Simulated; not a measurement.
The input:

```
crystal:
  lattice:
    - [3.8677060746, 0.0, 0.0]
    - [-1.9338530373, 3.349531715, 0.0]
    - [0.0, 0.0, 28.0644396925]
  atoms:
    - { symbol: Si, position: [0.405094529, 0.594905471, 0.2643227004] }
    - { symbol: Si, position: [0.071725822, -0.071725822, 0.2868550147] }
    - { symbol: Si, position: [0.0731273877, -0.0731273877, 0.37185595] }
    - { symbol: Si, position: [0.7398425263, 0.2601574737, 0.3993237457] }
    - { symbol: Si, position: [0.7299421467, 0.2700578533, 0.4839177575] }
    - { symbol: Si, position: [0.400221445, 0.599778555, 0.5173760266] }
basis:
  ecutwfc: 420
kpoints:
  mp_grid: { grid: [9, 9, 1] }
hamiltonian:
  xc: pbe
scf:
  occupations: { method: gaussian, width: 0.1 }
output:
  forces: true
  stress: true
  eigenvalues: true
  write_density: true
  write_potential: true
  elf: true
  volumetric_format: npy
efield:
  axis: 3
  dipole_correction: true
  ramp_width: 0.04
```

Run as:
```bash
dft run input.yaml --threads 4 --pin off --max-ram 10240MiB --backend cpu --events-out ev --progress --plain --runs-dir out
```

What does the potential across the slab give for the work function?

The work function is 5.10 eV at the right face and 4.68 eV at the left. The vacuum level is 0.42 eV higher at the right than at the left, so the slab carries a dipole along its normal; the ramp in the vacuum, at or near the edge of the plot, is the dipole correction that keeps each side flat. The outermost atoms are 7.1 Å apart, which leaves 21.0 Å of vacuum in a cell 28.1 Å high.

The atoms aren't at rest in this cell (largest force 1.1 eV/Å), so the relaxed material can differ.

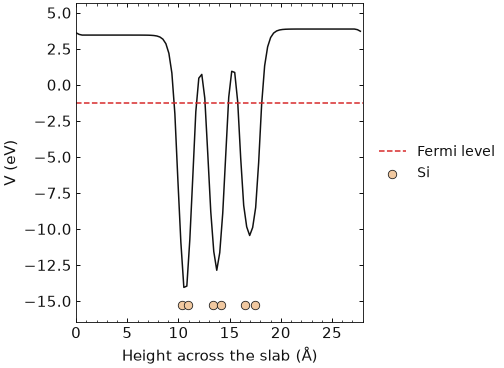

Plane-averaged electrostatic potential energy of an electron across the slab; circles at the bottom mark the heights of the atoms.

Cost: the PBE single point behind this (6 atoms in its input) needed 4.4 s (wall time) on 4 threads of Intel Xeon Platinum 8488C (Sapphire Rapids), with a peak memory of 0.71 GiB. The host was shared, so the time is rough. The program was a development build.
